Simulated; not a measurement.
# A low-energy model for ThBr4 (I4_1/amd): bands, U and J, part 2 of 3

Aim: U, U′ and J for the Th f shell of ThBr4 (I4_1/amd).

Non-magnetic LDA, then constrained RPA, plane waves, PAW.

So far. Step 2 (LDA bands and orbital weights): The gap is direct, at Γ.

## (3) Constrained RPA: Th f, bands c1 to c14, 2×2×2 mesh, medium accuracy

Constrained RPA screens the interaction with every transition except those inside the target bands, which a later many-body model would treat itself.

This step: constrained RPA on LDA, plane waves, PAW.

Input file input.yaml:

```yaml
crystal:
  lattice:
    - [-4.4655, 4.4655, 3.9815]
    - [4.4655, -4.4655, 3.9815]
    - [4.4655, 4.4655, -3.9815]
  atoms:
    - { symbol: Th, position: [0.0, 0.0, 0.0] }
    - { symbol: Th, position: [0.75, 0.25, 0.5] }
    - { symbol: Br, position: [0.232, 0.921, 0.311] }
    - { symbol: Br, position: [0.671, 0.86, 0.189] }
    - { symbol: Br, position: [0.61, 0.921, 0.689] }
    - { symbol: Br, position: [0.671, 0.482, 0.811] }
    - { symbol: Br, position: [0.518, 0.329, 0.189] }
    - { symbol: Br, position: [0.079, 0.768, 0.689] }
    - { symbol: Br, position: [0.14, 0.329, 0.811] }
    - { symbol: Br, position: [0.079, 0.39, 0.311] }
kpoints:
  mp_grid: { grid: [4, 4, 4] }
hamiltonian:
  xc: lda
scf:
  occupations: { method: gaussian, width: 0.08 }
  n_extra_bands: 28
  max_iter: 150
  lower_state_search: "off"
output:
  crpa:
    kmesh: [2, 2, 2]
    target_bands: [c1, c14]
    projections: [{ species: Th, l: f, shell: 5 }]
  local_orbitals:
    kmesh: [4, 4, 4]
    orbitals: [{ species: Th, l: f, shell: 5 }]
    window: { bands: [c1, c14] }
    seedname: lo
```

Run with:

```bash
$ dft run input.yaml --threads 8 --pin off --max-ram 18432MiB --backend cpu --events-out ev --progress --plain --runs-dir out
```

Numbers of over 12 decimals in the logs are rounded to 6 here.

The program printed:

```text
[...]
Crystal: 10 atoms, lattice volume = 317.575 Å³
Basis set: ecut = 420 eV, 6209 PW (Γ)
Bands: 68, of which v1, the nominal top of the filled ones, is band 40 counted from 1 (39 counted from 0)
Symmetry: 16 space group operations
[...]
k-points: 13 of 64
[...]
SCF iter   1: F=—  HF=-47312.656145 eV  |F-HF|=—  |Δ(HF+E_count)|=         —  Δρ=5.00e-3  dr2=3.56e-2  ethr=1.77e-3  ⟨swp⟩=7.0  Hψ=4210  notcnv=0  defer=23
[...]
SCF iter   7: F=-47312.662983 eV  HF=-47312.662983 eV  |F-HF|=8.68e-9  |Δ(HF+E_count)|=   3.22e-7  Δρ=2.49e-6  dr2=3.87e-8  ethr=1.25e-10  ⟨swp⟩=10.7  Hψ=3934  notcnv=0
SCF 1 converged in 7 iterations: F = -47312.662983 eV  dr2 = 3.87e-8
[...]
NSCF: frozen V_eff on 17 k-points
[...]
cRPA screening: q 1/8
cRPA screening: q 2/8
cRPA screening: q 4/8 (q-point 3)
cRPA screening: q 6/8 (q-point 4)
cRPA screening: q 7/8 (q-point 5)
cRPA screening: q 8/8
SCF converged after 7 iterations
Free energy (F): -47312.662983 eV
[...]
Internal energy: -47312.662983 eV  (E = F + TS)
E sigma→0 (E₀):  -47312.662983 eV
Fermi energy:    5.742620 eV
[...]
--- Band table (eV; the first three rows and the last of 13) ---
  k-point 0: bands = [... 36 lower, 3.8636, 3.8636, 3.9870, 4.3115, 7.1737, 7.2706, 7.2875, 7.4764, ... 24 higher]
  k-point 1: bands = [... 36 lower, 3.4310, 3.7284, 3.7862, 4.1850, 7.1919, 7.3052, 7.3165, 7.3864, ... 24 higher]
  k-point 2: bands = [... 36 lower, 3.4191, 3.4191, 3.8983, 3.8983, 7.2837, 7.2837, 7.3651, 7.3651, ... 24 higher]
  k-point 12: bands = [... 36 lower, 3.3542, 3.3542, 3.9393, 3.9393, 7.2838, 7.2838, 7.3145, 7.3145, ... 24 higher]
--- cRPA (band scheme, projected local orbitals): target bands 41..54 (1-based), 14 Wannier function(s), 2×2×2 mesh, 108 bands' worth read of 113 solved, ecut_chi 136.0 eV, v(q+G=0) probe_charge, pair densities all_electron ---
  χ-basis size per q: N_G = 1119..1176
  window electrons = 0.0000, filled by tetrahedron_uncorrected; constrained ε̄⁻¹(q = 0, 0) head = 0.217474; min gauge Gram eig = 0.4816
  Kanamori averages over each shell's own Wannier functions (sites counted from 0, functions from 1):
  Each shell's averages of U are screened by what lies outside the whole window alone: parameters of one model of all the shells.
    Site 0, 5F, 7 of 7 f orbitals (Wannier functions 1, 2, 3, 4, 5, 6, 7; wannier90's mr 1, 2, 3, 4, 5, 6, 7):
      screened: U = 3.6478 eV, U' = 3.0655 eV, J = 0.2784 eV
      screened, to within: U = 5.3e-3 eV, U' = 5.3e-3 eV, J = 4.3e-4 eV
      bare: V = 13.7860 eV, V' = 12.9272 eV, J = 0.3966 eV
[...]
screened: U = 3.6478 eV, U' = 3.0655 eV, J = 0.2784 eV
      screened, to within: U = 5.3e-3 eV, U' = 5.3e-3 eV, J = 4.3e-4 eV
      bare: V = 13.7860 eV, V' = 12.9272 eV, J = 0.3966 eV
  Hermiticity witness max|P − P†| over intra, direct and exchange elements: 2.49e-14 eV (screened), 8.46e-17 eV (bare)
  Reality witness max|Im| over intra, direct and exchange elements: 2.37e-12 eV (screened), 1.25e-12 eV (bare)
```

Elapsed: 3.5 min, on 8 threads of Arm Neoverse V2, shared host; peak memory 3.1 GiB; 26 min of CPU time.

Numbers from this step:

```yaml
u: 3.648 eV
u_prime_inter_orbital: 3.065 eV
j: 0.2784 eV
bare_v: 13.79 eV
bare_j: 0.3966 eV
stated_bound_on_u: 0.005239 eV
u_over_bare_v: 0.2646
electrons_in_the_window: 0
head_of_the_constrained_inverse_dielectric_matrix: 0.2175
least_eigenvalue_of_the_projection_s_overlap: 0.4816
target_functions: 14
bands_in_the_sums: 108
r_m_s_miss_of_the_model_bands: 0.002360 eV
width_of_the_target_bands: 0.7025 eV
weight_of_the_projected_orbitals_in_the_window: 0.8731
```

On the Th f shell, screening brings the on-site interaction from 13.8 eV down to U = 3.65 eV.

Kanamori averages over each shell's functions. Crpa shells, by row:

```csv
site,element,shell,orbitals,U (eV),U' (eV),J (eV),bare V (eV),bare V' (eV),bare J (eV),bound on U (eV)
1,Th,5F,7,3.648,3.065,0.2784,13.79,12.93,0.3966,0.005239
2,Th,5F,7,3.648,3.065,0.2784,13.79,12.93,0.3966,0.005239
```

Density-density elements U_iijj, eV. U matrix, by row:

```csv
orbital,Th1 fz3,Th1 fxz2,Th1 fyz2,Th1 fz(x2-y2),Th1 fxyz,Th1 fx(x2-3y2),Th1 fy(3x2-y2),Th2 fz3,Th2 fxz2,Th2 fyz2,Th2 fz(x2-y2),Th2 fxyz,Th2 fx(x2-3y2),Th2 fy(3x2-y2)
Th1 fz3,3.983,3.217,3.217,3.224,3.383,3.012,3.012,0.766,0.771,0.771,0.769,0.762,0.767,0.757
Th1 fxz2,3.217,3.43,2.713,2.975,3.119,2.805,2.787,0.771,0.774,0.778,0.774,0.772,0.779,0.767
Th1 fyz2,3.217,2.713,3.43,2.975,3.119,2.787,2.805,0.771,0.778,0.768,0.77,0.764,0.764,0.755
Th1 fz(x2-y2),3.224,2.975,2.975,3.47,3.274,3.077,3.077,0.769,0.774,0.77,0.77,0.764,0.767,0.757
Th1 fxyz,3.383,3.119,3.119,3.274,3.895,3.229,3.229,0.762,0.772,0.764,0.764,0.759,0.764,0.752
Th1 fx(x2-3y2),3.012,2.805,2.787,3.077,3.229,3.663,3.34,0.767,0.779,0.764,0.767,0.764,0.769,0.757
Th1 fy(3x2-y2),3.012,2.787,2.805,3.077,3.229,3.34,3.663,0.757,0.767,0.755,0.757,0.752,0.757,0.744
Th2 fz3,0.766,0.771,0.771,0.769,0.762,0.767,0.757,3.983,3.217,3.217,3.224,3.383,3.012,3.012
Th2 fxz2,0.771,0.774,0.778,0.774,0.772,0.779,0.767,3.217,3.43,2.713,2.975,3.119,2.805,2.787
Th2 fyz2,0.771,0.778,0.768,0.77,0.764,0.764,0.755,3.217,2.713,3.43,2.975,3.119,2.787,2.805
Th2 fz(x2-y2),0.769,0.774,0.77,0.77,0.764,0.767,0.757,3.224,2.975,2.975,3.47,3.274,3.077,3.077
Th2 fxyz,0.762,0.772,0.764,0.764,0.759,0.764,0.752,3.383,3.119,3.119,3.274,3.895,3.229,3.229
Th2 fx(x2-3y2),0.767,0.779,0.764,0.767,0.764,0.769,0.757,3.012,2.805,2.787,3.077,3.229,3.663,3.34
Th2 fy(3x2-y2),0.757,0.767,0.755,0.757,0.752,0.757,0.744,3.012,2.787,2.805,3.077,3.229,3.34,3.663
```

Exchange elements U_ijji, eV. J matrix, by row:

```csv
orbital,Th1 fz3,Th1 fxz2,Th1 fyz2,Th1 fz(x2-y2),Th1 fxyz,Th1 fx(x2-3y2),Th1 fy(3x2-y2),Th2 fz3,Th2 fxz2,Th2 fyz2,Th2 fz(x2-y2),Th2 fxyz,Th2 fx(x2-3y2),Th2 fy(3x2-y2)
Th1 fz3,-,0.206,0.206,0.45,0.451,0.23,0.23,0.001,0.002,0.005,0.003,0.001,0.002,0.002
Th1 fxz2,0.206,-,0.245,0.312,0.271,0.259,0.236,0.002,0.005,0.005,0.003,0.005,0.007,0.006
Th1 fyz2,0.206,0.245,-,0.312,0.271,0.236,0.259,0.005,0.005,0.008,0.006,0.003,0.003,0.004
Th1 fz(x2-y2),0.45,0.312,0.312,-,0.2,0.339,0.339,0.003,0.003,0.006,0.005,0.002,0.002,0.003
Th1 fxyz,0.451,0.271,0.271,0.2,-,0.316,0.316,0.001,0.005,0.003,0.002,0.002,0.004,0.002
Th1 fx(x2-3y2),0.23,0.259,0.236,0.339,0.316,-,0.162,0.002,0.007,0.003,0.002,0.004,0.007,0.004
Th1 fy(3x2-y2),0.23,0.236,0.259,0.339,0.316,0.162,-,0.002,0.006,0.004,0.003,0.002,0.004,0.001
Th2 fz3,0.001,0.002,0.005,0.003,0.001,0.002,0.002,-,0.206,0.206,0.45,0.451,0.23,0.23
Th2 fxz2,0.002,0.005,0.005,0.003,0.005,0.007,0.006,0.206,-,0.245,0.312,0.271,0.259,0.236
Th2 fyz2,0.005,0.005,0.008,0.006,0.003,0.003,0.004,0.206,0.245,-,0.312,0.271,0.236,0.259
Th2 fz(x2-y2),0.003,0.003,0.006,0.005,0.002,0.002,0.003,0.45,0.312,0.312,-,0.2,0.339,0.339
Th2 fxyz,0.001,0.005,0.003,0.002,0.002,0.004,0.002,0.451,0.271,0.271,0.2,-,0.316,0.316
Th2 fx(x2-3y2),0.002,0.007,0.003,0.002,0.004,0.007,0.004,0.23,0.259,0.236,0.339,0.316,-,0.162
Th2 fy(3x2-y2),0.002,0.006,0.004,0.003,0.002,0.004,0.001,0.23,0.236,0.259,0.339,0.316,0.162,-
```

Projected local orbitals of the target window. The electronic bands at the labelled points (eV, zero at the Fermi level; # counts the bands kept):

```csv
point,#1,#2,#3,#4
Γ,1.43,1.53,1.54,1.73
X,1.54,1.54,1.62,1.62
M,1.54,1.54,1.57,1.57
Γ,1.43,1.53,1.54,1.73
Z,1.54,1.54,1.55,1.59
jump to Z0,1.54,1.54,1.55,1.59
M,1.54,1.54,1.57,1.57
jump to X,1.54,1.54,1.62,1.62
P,1.57,1.57,1.60,1.60
N,1.52,1.53,1.56,1.60
Γ,1.43,1.53,1.54,1.73
```

The same for Kohn-Sham, solved directly:

```csv
point,#1,#2,#3,#4
Γ,1.43,1.53,1.54,1.73
X,1.54,1.54,1.62,1.62
M,1.54,1.54,1.57,1.57
Γ,1.43,1.53,1.54,1.73
Z,1.54,1.54,1.55,1.59
Z0,1.54,1.54,1.55,1.59
M,1.54,1.54,1.57,1.57
X,1.54,1.54,1.62,1.62
P,1.57,1.57,1.60,1.60
N,1.52,1.53,1.56,1.60
Γ,1.43,1.53,1.54,1.73
```

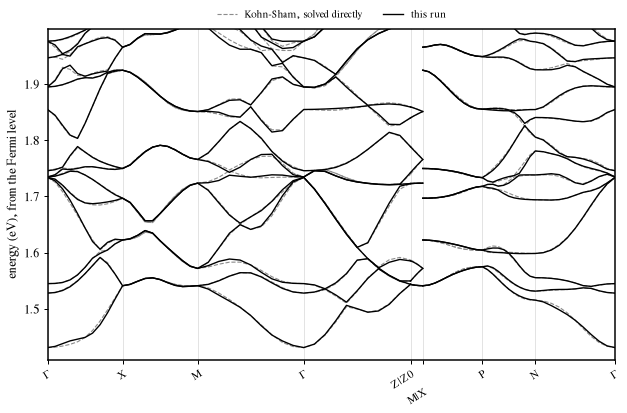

Electronic bands along the path; dashed: Kohn-Sham, solved directly.

Onsite levels, by row:

```csv
orbital,level less Fermi level (eV)
Th1 fz3,1.718
Th1 fxz2,1.755
Th1 fyz2,1.755
Th1 fz(x2-y2),1.754
Th1 fxyz,1.73
Th1 fx(x2-3y2),1.877
Th1 fy(3x2-y2),1.877
Th2 fz3,1.718
Th2 fxz2,1.755
Th2 fyz2,1.755
Th2 fz(x2-y2),1.754
Th2 fxyz,1.73
Th2 fx(x2-3y2),1.877
Th2 fy(3x2-y2),1.877
```

Largest distinct elements between sites. Hoppings, by row:

```csv
from,to,cell,distance (Å),t (eV)
Th1 fyz2,Th2 fyz2,-1 0 0,4.889,-0.0578
Th1 fyz2,Th2 fyz2,0 0 0,4.889,0.0507
Th2 fx(x2-3y2),Th1 fxz2,1 0 1,4.889,-0.0496
Th1 fxyz,Th2 fxyz,0 0 0,4.889,-0.0492
Th2 fy(3x2-y2),Th1 fz(x2-y2),1 0 1,4.889,0.0437
Th2 fz3,Th1 fz3,1 0 1,4.889,0.0425
Th1 fy(3x2-y2),Th2 fy(3x2-y2),-1 0 0,4.889,0.0389
Th2 fy(3x2-y2),Th1 fyz2,1 0 1,4.889,-0.0378
Th1 fz3,Th2 fy(3x2-y2),-1 0 -1,4.889,0.0349
Th1 fz(x2-y2),Th2 fz3,-1 0 -1,4.889,0.0338
Th2 fyz2,Th1 fz3,0 0 0,4.889,0.0287
Th1 fyz2,Th1 fxz2,-1 -1 -1,7.466,0.0221
```

(Part 2 of 3 ends here.)

[Paths, hosts, dates, memory and timing lines, banners, echoed tables and standing remarks are left out of the program output.]

[Logs are printed without paths, hosts, clocks, repeated set-up lines and the standing remarks that a program may print on its own settings, such as how far it seeks lower states.]

[Runs of the session that timed out or met a known fault of the program may be left out.]

[Hosts, paths, dates, database ids (printed as entryN), source tags and the programs' standing remarks are cut or masked in the printed files.]
